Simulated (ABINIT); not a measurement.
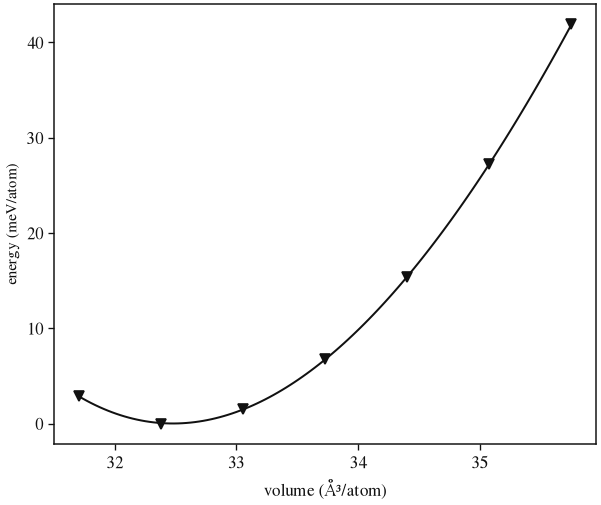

Plotted: energy against volume.

Calculation (ABINIT 10.8.3): plane-wave DFT, no spin polarisation; energies at scaled volumes of the given cell, shape and fractions fixed, counted from the fit's minimum, third-order Birch-Murnaghan fit. Level: LDA-Teter.

Q: For which of these solids was it computed?
A. TePb, Fm-3m (No. 225)
B. InP, F-43m (No. 216)
C. Pb, Fm-3m (No. 225)

A: A, TePb: energy from −0.05 meV/atom to 41.92 meV/atom, V0 32.48 Å³/atom, B0 47.6 GPa. The others give: Pb, energy from −0.46 meV/atom to 44.45 meV/atom, V0 29.12 Å³/atom, B0 59.6 GPa; InP, energy from 0.11 meV/atom to 28.20 meV/atom, V0 24.77 Å³/atom, B0 70.6 GPa.

For InP, limits of the calculation: pressures at fixed basis lie under the slope of the energies; the cutoff is too low for a sound stress, which is left out.

For Pb, limits of the calculation: pressures at fixed basis lie under the slope of the energies; spin-orbit coupling left out, heavy elements; the cutoff is too low for a sound stress, which is left out.

For TePb, limits of the calculation: pressures at fixed basis lie under the slope of the energies; spin-orbit coupling left out, heavy elements; the cutoff is too low for a sound stress, which is left out.

Cost: 3 timed runs behind this (LDA-Teter equation of state) took 51 to 87 s of wall time each, on one thread of Arm Neoverse V1 or Arm Neoverse V2. Launch command: `abinit run.abi > log 2>&1`. The hosts were shared with other jobs, which can slow a run.
